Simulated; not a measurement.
# How the atoms sit in La₂Sb

La₂Sb, tetragonal, space group I4/mmm (No. 139), with a = 4.658 Å and c = 18.236 Å. The picture shows the structure after relaxing cell and atoms with PBE.

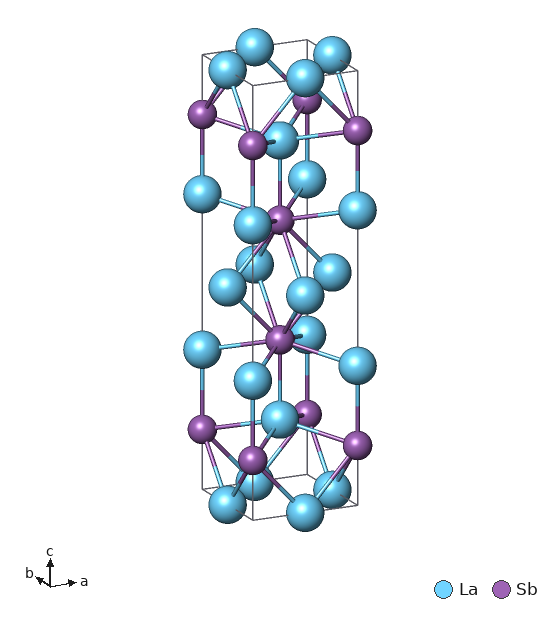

The picture shows more atoms than one cell owns: a corner is shared by eight cells, an edge by four and a face by two. That gives:

| element | place | drawn | share of each | atoms |
| --- | --- | --- | --- | --- |
| La | on an edge | 16 | 1/4 | 4 |
| La | on a face | 4 | 1/2 | 2 |
| La | inside | 2 | 1 | 2 |
| Sb | on an edge | 8 | 1/4 | 2 |
| Sb | inside | 2 | 1 | 2 |

So the cell holds 8 La and 4 Sb, which is four formula units of La₂Sb.

Its volume is 395.72 Å³ and the atoms in it weigh 1598.28 u, so the density is 1598.28 × 1.6605 / 395.72 = 6.71 g/cm³.

The run (cell relaxation, PBE, La2Sb, 6 atoms, k-mesh 12×12×12, cutoff 420 eV) took 5.1 min on 1 thread of Arm Neoverse V2, shared host.
